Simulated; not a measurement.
# Structure of SiBr₄

SiBr₄, cubic, space group Pa3̄ (No. 205); a = 11.353 Å. This is the relaxed structure, by r²SCAN.

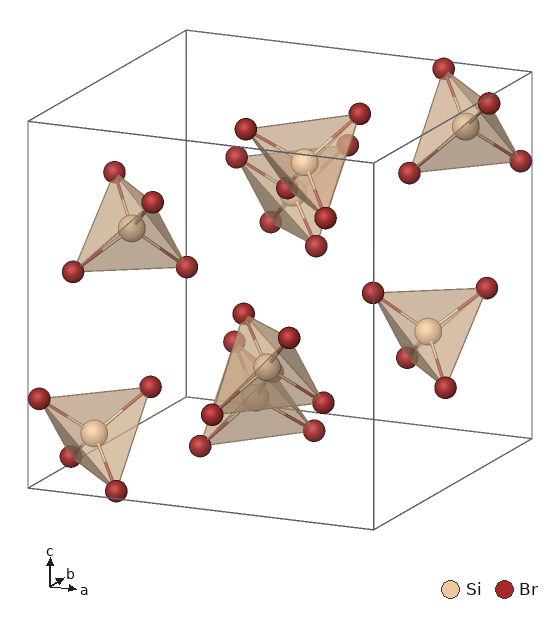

The Si atoms sit inside the shaded polyhedra. The frame is the conventional cell.

Each Si has four Br neighbours, 2.20 Å away, at the corners of a regular tetrahedron. No two SiBr₄ tetrahedra have an atom in common. Each Br is bound to one Si. The bonds drawn end within small groups of atoms, which aren't bound to one another.

With 8 formula units in a cell of 1463.3 Å³ the density is 3.16 g/cm³. The structure is taken as given: this run doesn't tell whether it is the form that the compound takes at room conditions.

Cost of the run (cell relaxation, r2SCAN, SiBr4, 40 atoms, k-mesh 3×3×3, cutoff 500 eV): 4.4 min of wall time on 4 threads of Arm Neoverse V1, shared host.
